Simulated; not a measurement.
# AlNi3: scans of the energy surface

This session takes AlNi3 and sets out to relax the cell, break the symmetry and see whether a relaxation comes back and disturb the structure and relax it again.

Method: DFT PBE, scalar-relativistic, plane waves, PAW.

2 further runs of the same task are left out: 2 that didn't finish.

## 1. The structure to begin with

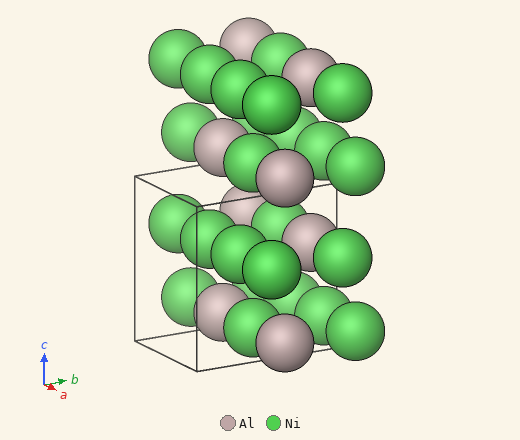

The starting structure, seen slightly off an axis (aluminium light grey, nickel green). 2×1×2 cells are drawn.

Coordinates:

```xyz
8
Lattice="5.0091 0.0000 0.0000 -2.5046 4.3380 0.0000 0.0000 0.0000 4.0403" Properties=species:S:1:pos:R:3 pbc="T T T"
Al    2.5046    1.4460    1.0101
Al    0.0000    2.8920    3.0302
Ni    1.2342    0.7126    3.0302
Ni    3.7749    0.7126    3.0302
Ni    2.5046    2.9129    3.0302
Ni    1.2704    3.6255    1.0101
Ni   -1.2704    3.6255    1.0101
Ni    0.0000    1.4251    1.0101
```

Source of the structure: the Materials Project (structure only).

## 2. Probe: one point at the start

input.yaml

```yaml
crystal:
  lattice:
    - [5.0091156652, 0.0, 0.0]
    - [-2.5045578326, 4.3380214166, 0.0]
    - [0.0, 0.0, 4.04025638]
  atoms:
    - { symbol: Al, position: [0.66666667, 0.33333333, 0.25] }
    - { symbol: Al, position: [0.33333333, 0.66666667, 0.75] }
    - { symbol: Ni, position: [0.32852, 0.16426, 0.75], spin: -2.0 }
    - { symbol: Ni, position: [0.83574, 0.16426, 0.75], spin: -2.0 }
    - { symbol: Ni, position: [0.83574, 0.67148, 0.75], spin: -2.0 }
    - { symbol: Ni, position: [0.67148, 0.83574, 0.25], spin: -2.0 }
    - { symbol: Ni, position: [0.16426, 0.83574, 0.25], spin: -2.0 }
    - { symbol: Ni, position: [0.16426, 0.32852, 0.25], spin: -2.0 }
basis:
  ecutwfc: 420
kpoints:
  mp_grid: { grid: [6, 6, 4] }
hamiltonian:
  xc: pbe
scf:
  occupations: { method: gaussian, width: 0.1 }
  lower_state_search: "off"
output:
  forces: true
  stress: true
  eigenvalues: true
  populations: true
magnetization:
  spin_polarized: true
```

The run is started by

```
$ dft run input.yaml --threads 2 --pin off --max-ram 5120MiB --backend cpu --events-out ev --progress --plain --runs-dir out
```

Standard output:

```text
Warning: RAYON_NUM_THREADS=2 ignored (pool sized by the plan → 2); use --threads N
Engine: dft, x86_64-unknown-linux-gnu
Pseudopotentials: kind: paw
Pseudopotential: Al, paw, valence charge 3, recommended cutoff 420 eV (normal), Al.paw
Pseudopotential: Ni, paw, valence charge 18, recommended cutoff 420 eV (normal), Ni.paw
Functional definition: PBE
  parameter kappa = 0.804
  parameter beta = 0.06672455060314922
  exchange = pbe_x(kappa = kappa, mu = beta*pi^2/3)
  correlation = pbe_c(beta = beta)
Crystal: 8 atoms, lattice volume = 87.793 Å³
Basis set: ecut = 420 eV, 1687 PW (Γ), exchange–correlation on 72×72×60 points (8 copies of the dense FFT grid, shifted against one another)
Bands: 76, of which v1, the nominal top of the filled ones, is band 57 counted from 1 (56 counted from 0)
Symmetry: 24 space group operations
Space group: P63/mmc (ITA 194), of the structure as read, at distance tolerance 4.4e-5 Å
Magnetic group: BNS 194.263 (UNI 1493), of the structure as read, at distance tolerance 4.4e-5 Å
k-points: 21 of 144
Non-local potential: Al, projectors of the file, l = 0: 2, l = 1: 2, l = 2: 1
Non-local potential: Ni, projectors of the file, l = 0: 3, l = 1: 2, l = 2: 3, l = 3: 1
PAW form: soft (Blöchl's): semilocal exchange-correlation on the pseudo side does not see the compensation charge
PAW one-centre angular grid: Al, 110 points (default); XC on 64 Gauss nodes
PAW one-centre angular grid: Ni, 590 points (default); XC on 64 Gauss nodes
Initial density: superposition of atomic densities (chi_scale 0.1, normalization cell)
Starting moments: Σ|m| = 12 μB on 6 of 8 sites
Initial wavefunctions: pseudopotential atomic-orbital guess
Functional: x = pbe(κ = 0.804, μ = 0.2195149727645171), c = pbe(β = 0.06672455060314922)
iter 1 solved again at ethr=1.88e-3 eV; its pass at ethr=3.10e-3 eV (dr2=2.14e0 eV) is discarded
SCF iter   1: F=—  HF=-36114.289374 eV  |F-HF|=—  |Δ(HF+E_count)|=         —  Δρ=1.68e-1 (↑1.68e-1 ↓1.28e-1)  dr2=2.11e0  dr2_m=1.74e1  M=-3.589 μB ∫|m|=4.678 μB  β_m=0.30  ethr=1.88e-3  ⟨swp⟩=1.6  Hψ=15668  notcnv=0
Mixer restart at iter 1: flushing history
preconditioner: auto → Kerker (q_TF=auto, 2.850 Å⁻¹)  [metal: Δε(μ)=0.027 eV  Ē_g=10.222 eV  σ=0.100 eV  W_gap=0.15  n_scr=26 (ndim 8)  ℏωp=32.2 eV  f_vac=0.000  D(μ)=5.48/eV (n_scr^D=58)]
spin=Collinear: Kerker preconditioning applied to the charge; magnetization (m = ρ↑ − ρ↓) channel mixes plain (no charge-response kernel on spin).
spin-set hold released at iteration 1 (the charge has settled, or the pull on large starting moments outlasts its swing): the magnetisation degrees of freedom join the quasi-Newton model from the next iteration; the mixer history was flushed
SCF iter   2: F=—  HF=-36115.302646 eV  |F-HF|=—  |Δ(HF+E_count)|=    1.01e0  Δρ=1.20e-1 (↑1.20e-1 ↓1.05e-1)  dr2=9.15e-1  dr2_m=1.00e1  M=-3.268 μB ∫|m|=4.328 μB  β_m=0.65  ethr=1.85e-3  ⟨swp⟩=2.1  Hψ=3950  notcnv=0
SCF iter   3: F=—  HF=-36117.462289 eV  |F-HF|=—  |Δ(HF+E_count)|=    2.16e0  Δρ=8.06e-2 (↑8.06e-2 ↓1.96e-2)  dr2=5.33e0  dr2_m=8.13e-1  M=-1.364 μB ∫|m|=2.145 μB  β_m=0.49  ethr=8.02e-4  ⟨swp⟩=2.9  Hψ=6175  notcnv=0  defer=201
SCF iter   4: F=—  HF=-36116.584711 eV  |F-HF|=—  |Δ(HF+E_count)|=   8.78e-1  Δρ=1.39e-2 (↑8.30e-3 ↓1.39e-2)  dr2=6.69e-2  dr2_m=7.92e-2  M=-1.421 μB ∫|m|=2.090 μB  β_m=0.75  ethr=8.02e-4  ⟨swp⟩=3.0  Hψ=6108  notcnv=0  defer=413
SCF iter   5: F=—  HF=-36116.621381 eV  |F-HF|=—  |Δ(HF+E_count)|=   3.67e-2  Δρ=7.38e-3 (↑3.11e-3 ↓7.38e-3)  dr2=3.00e-2  dr2_m=1.25e-2  M=-1.195 μB ∫|m|=1.636 μB  β_m=0.87  ethr=5.87e-5  ⟨swp⟩=2.1  Hψ=4755  notcnv=0  defer=411
SCF iter   6: F=—  HF=-36116.631756 eV  |F-HF|=—  |Δ(HF+E_count)|=   1.04e-2  Δρ=2.47e-3 (↑2.47e-3 ↓1.80e-3)  dr2=1.03e-2  dr2_m=2.20e-4  M=-1.082 μB ∫|m|=1.318 μB  β_m=0.82  ethr=2.63e-5  ⟨swp⟩=2.0  Hψ=4253  notcnv=0  defer=411
SCF iter   7: F=—  HF=-36116.630549 eV  |F-HF|=—  |Δ(HF+E_count)|=   1.21e-3  Δρ=9.21e-4 (↑9.21e-4 ↓4.70e-4)  dr2=8.60e-4  dr2_m=5.59e-5  M=-1.074 μB ∫|m|=1.301 μB  β_m=0.91  ethr=9.03e-6  ⟨swp⟩=2.0  Hψ=3876  notcnv=0  defer=411
SCF iter   8: F=—  HF=-36116.630586 eV  |F-HF|=—  |Δ(HF+E_count)|=   3.75e-5  Δρ=2.61e-4 (↑2.61e-4 ↓6.41e-5)  dr2=3.54e-5  dr2_m=1.01e-5  M=-1.071 μB ∫|m|=1.290 μB  β_m=0.88  ethr=7.54e-7  ⟨swp⟩=1.8  Hψ=3694  notcnv=0  defer=411
SCF iter   9: F=—  HF=-36116.630584 eV  |F-HF|=—  |Δ(HF+E_count)|=   1.76e-6  Δρ=6.95e-5 (↑2.94e-5 ↓6.95e-5)  dr2=4.46e-6  dr2_m=8.46e-7  M=-1.070 μB ∫|m|=1.285 μB  β_m=0.94  ethr=3.10e-8  ⟨swp⟩=2.1  Hψ=4789  notcnv=0  defer=411
SCF iter  10: F=—  HF=-36116.630585 eV  |F-HF|=—  |Δ(HF+E_count)|=   4.40e-7  Δρ=2.91e-5 (↑1.85e-5 ↓2.91e-5)  dr2=1.09e-6  dr2_m=1.34e-7  M=-1.069 μB ∫|m|=1.283 μB  β_m=0.97  ethr=3.91e-9  ⟨swp⟩=1.6  Hψ=3538  notcnv=0  defer=411
iter 11 did not close the SCF: its close was put off for a magnetic moment that had not settled (scf_convergence_deferred on its scf_iter line)
SCF iter  11: F=-36116.630585 eV  HF=-36116.630585 eV  |F-HF|=2.33e-8  |Δ(HF+E_count)|=   9.19e-8  Δρ=4.02e-6 (↑3.14e-6 ↓4.02e-6)  dr2=2.80e-8  dr2_m=1.69e-9  M=-1.069 μB ∫|m|=1.282 μB  β_m=0.96  ethr=8.77e-11  ⟨swp⟩=9.0  Hψ=16471  notcnv=0
SCF iter  12: F=-36116.630585 eV  HF=-36116.630585 eV  |F-HF|=7.71e-10  |Δ(HF+E_count)|=   1.04e-8  Δρ=1.01e-6 (↑1.01e-6 ↓7.01e-7)  dr2=1.29e-9  dr2_m=6.20e-11  M=-1.069 μB ∫|m|=1.282 μB  ethr=2.46e-11  ⟨swp⟩=2.1  Hψ=8968  notcnv=0
SCF 1 converged in 12 iterations: F = -36116.630585 eV  dr2 = 1.29e-9
SCF converged after 12 iterations
Magnetization: -1.0686 μB (56.4657 up, 57.5343 down)
Absolute magnetization: 1.2832 μB (∫|ρ↑−ρ↓|, with the PAW one-centre terms)
Spin contamination: 0.0120 ħ² per cell (⟨S²⟩ above its minimum at these occupations)
Per-site moments (μB) at R_I (Å): [(0.010311979396183424, 1.0298198433854606), (0.01031197939618348, 1.0298198433854606), (-0.19427542072552753, 1.018211707222572), (-0.19427542072552767, 1.018211707222572), (-0.19427542072552692, 1.0182117072225723), (-0.19427542072552753, 1.0182117072225723), (-0.19427542072552756, 1.0182117072225723), (-0.19427542072552692, 1.0182117072225723)]
Free energy (F): -36116.630585 eV
Harris-Foulkes:  -36116.630585 eV  (|F-HF|=7.71e-10)
Internal energy: -36116.584843 eV  (E = F + TS)
E sigma→0 (E₀):  -36116.607714 eV
Entropy (-TS):   -0.045742 eV (-5.718 meV/atom)
Fermi energy:    16.441119 eV
--- Per-component energies (eV) ---
  E_band       = -1806.698385
  E_kinetic    = 1758.747719
  E_local      = -23957.936913  (includes V_loc(G=0)·N_el)
  E_nonlocal   = 3836.614281
  E_hartree    = 10224.451700
  E_xc         = -595.011612
  E_vxc        = -722.996200  (∫ρ·V_xc dr)
  E_paw        = -10719.061253  (= ΣΔE_a)
  E_vpaw       = -3170.031725  (= ΣTr[D̂ρ^β])
  E_aug_tail   = 0.003066  (compensation charges beyond the density's cutoff)
  E_ewald      = -16664.391831
  E_smearing   = -0.045742  (= −TS)
  E_closure    = -0.000000  (closes the sum)
  Σ components = -36116.630585   (vs F -36116.630585, Δ=0.00e0)
--- Forces (eV/Å), atoms counted from 1 ---
  atom   1  Al     0.00000000    -0.00000000    -0.00000000
  atom   2  Al    -0.00000000     0.00000000     0.00000000
  atom   3  Ni     0.10674297     0.06162808    -0.00000000
  atom   4  Ni    -0.10674297     0.06162808     0.00000000
  atom   5  Ni    -0.00000000    -0.12325616     0.00000000
  atom   6  Ni    -0.10674297    -0.06162808     0.00000000
  atom   7  Ni     0.10674297    -0.06162808     0.00000000
  atom   8  Ni     0.00000000     0.12325616    -0.00000000
  max |Σ_I F_I| component: 2.78e-17 eV/Å
--- Stress (GPa, compression-positive) ---
        7.063492       0.000000       0.000000
       -0.000000       7.063492       0.000000
        0.000000       0.000000       6.539878
  P = ⅓ Tr σ = 6.8890 GPa (68.890 kbar)
--- Band table (eV; the first three rows and the last of 42) ---
  k-point 0 ↑: bands = ["-86.4600", "-86.4378", "-86.4378", "-86.4351", "-86.4255", "-86.4255", "-46.9382", "-46.9298", "-46.9002", "-46.9002", "-46.8938", "-46.8858", "-46.8858", "-46.8812", "-46.8812", "-46.8524", "-46.8024", "-46.8024", "-46.7966", "-46.7766", "-46.7691", "-46.7691", "-46.7685", "-46.7685", "6.1943", "10.8627", "12.3462", "12.3462", "12.5120", "12.5663", "12.6227", "12.8722", "12.8722", "13.2410", "13.2410", "13.4937", "13.4937", "14.2605", "14.2919", "14.4857", "14.5955", "14.5955", "14.8059", "14.8059", "14.8819", "15.3937", "15.3937", "15.5059", "15.5059", "15.7303", "15.7303", "15.7726", "15.7726", "16.1832", "16.4667", "16.5850", "16.6063", "17.3095", "17.3095", "17.5080", "18.5314", "18.5314", "20.4529", "22.9511", "24.0890", "24.0890", "24.1745", "24.1745", "25.5091", "25.5091", "25.5499", "26.7443", "27.4332", "27.4332", "27.8501", "29.2307"]
  k-point 1 ↑: bands = ["-86.4564", "-86.4387", "-86.4360", "-86.4360", "-86.4273", "-86.4273", "-46.9312", "-46.9286", "-46.9225", "-46.9225", "-46.9021", "-46.9021", "-46.8826", "-46.8447", "-46.8447", "-46.8443", "-46.8048", "-46.7993", "-46.7993", "-46.7964", "-46.7694", "-46.7694", "-46.7692", "-46.7692", "6.7825", "10.3484", "11.8637", "12.2418", "12.5172", "12.5172", "12.7919", "12.7919", "13.0454", "13.4011", "13.4011", "13.6901", "13.6901", "13.7809", "14.2426", "14.7400", "14.7402", "14.7402", "15.1667", "15.1667", "15.2266", "15.3012", "15.3012", "15.3135", "15.3135", "15.7951", "15.7951", "15.8321", "15.8321", "16.0299", "16.1930", "16.5060", "16.5888", "16.8574", "16.8574", "17.4764", "18.1443", "18.1443", "21.7773", "22.0947", "22.0947", "22.3933", "22.3933", "22.7205", "23.6258", "28.0022", "28.0022", "29.0772", "30.2267", "30.2267", "30.8895", "30.8895"]
  k-point 2 ↑: bands = ["-86.4476", "-86.4476", "-86.4316", "-86.4316", "-86.4316", "-86.4316", "-46.9270", "-46.9270", "-46.9239", "-46.9239", "-46.9239", "-46.9239", "-46.8426", "-46.8426", "-46.8246", "-46.8246", "-46.8094", "-46.8094", "-46.8094", "-46.8094", "-46.7703", "-46.7703", "-46.7703", "-46.7703", "8.4232", "8.4232", "11.7170", "11.7170", "12.6885", "12.6885", "12.6885", "12.6885", "13.7345", "13.7345", "13.7819", "13.7819", "13.7819", "13.7819", "14.4914", "14.4914", "15.1261", "15.1261", "15.1261", "15.1261", "15.3039", "15.3039", "15.3039", "15.3039", "15.4124", "15.4124", "15.8642", "15.8642", "15.8642", "15.8642", "16.5462", "16.5462", "16.9156", "16.9156", "16.9156", "16.9156", "16.9322", "16.9322", "21.3565", "21.3565", "21.3565", "21.3565", "21.4508", "21.4508", "28.1417", "28.1417", "30.6827", "30.6827", "30.6827", "30.6827", "33.1748", "33.1748"]
  k-point 20 ↓: bands = ["-86.6829", "-86.6829", "-86.6800", "-86.6800", "-86.6736", "-86.6736", "-47.1523", "-47.1523", "-47.1434", "-47.1434", "-47.1253", "-47.1253", "-47.0842", "-47.0842", "-47.0623", "-47.0623", "-47.0524", "-47.0524", "-47.0512", "-47.0512", "-47.0366", "-47.0366", "-47.0138", "-47.0138", "10.1316", "10.1316", "10.6720", "10.6720", "11.4448", "11.4448", "13.0160", "13.0160", "13.4979", "13.4979", "13.5995", "13.5995", "13.6536", "13.6536", "13.8287", "13.8287", "14.2319", "14.2319", "14.5704", "14.5704", "14.6362", "14.6362", "15.1551", "15.1551", "15.1621", "15.1621", "15.6507", "15.6507", "15.6799", "15.6799", "15.9374", "15.9374", "16.0899", "16.0899", "16.3016", "16.3016", "19.9863", "19.9863", "21.4444", "21.4444", "23.0459", "23.0459", "26.9191", "26.9191", "27.4667", "27.4667", "28.1150", "28.1150", "28.4318", "28.4318", "29.5371", "29.5371"]
--- Löwdin populations: 8 sites ---
  site symbol       q [e]    m [muB]
     0     Al      3.6328     0.0256
     1     Al      3.6328     0.0256
     2     Ni     17.6144    -0.1922
     3     Ni     17.6144    -0.1922
     4     Ni     17.6144    -0.1922
     5     Ni     17.6144    -0.1922
     6     Ni     17.6144    -0.1922
     7     Ni     17.6144    -0.1922
  spilling = 0.009195 (of n_electrons = 114.000000)
```

Run time: 13 s. Hardware: 2 threads of Intel Xeon Platinum 8259CL at 2.50GHz (Skylake/Cascade Lake), shared host; peak memory 0.58 GiB.

By site:

| atom | moment in the atom's sphere (μB) | Löwdin electrons |
| --- | --- | --- |
| Al1 | 0.01 | 3.63 |
| Al2 | 0.01 | 3.63 |
| Ni3 | -0.19 | 17.61 |
| Ni4 | -0.19 | 17.61 |
| Ni5 | -0.19 | 17.61 |
| Ni6 | -0.19 | 17.61 |
| Ni7 | -0.19 | 17.61 |
| Ni8 | -0.19 | 17.61 |

The Löwdin counts miss 1.05 of the 114 electrons, which the atomic orbitals do not span, so they are no charges.

From the probe: pressure 6.9 GPa, largest force 0.12 eV/Å, gap on this mesh none (metal). By this gap the next run takes a mesh of 12×12×10.

[end of part 1 of 4]
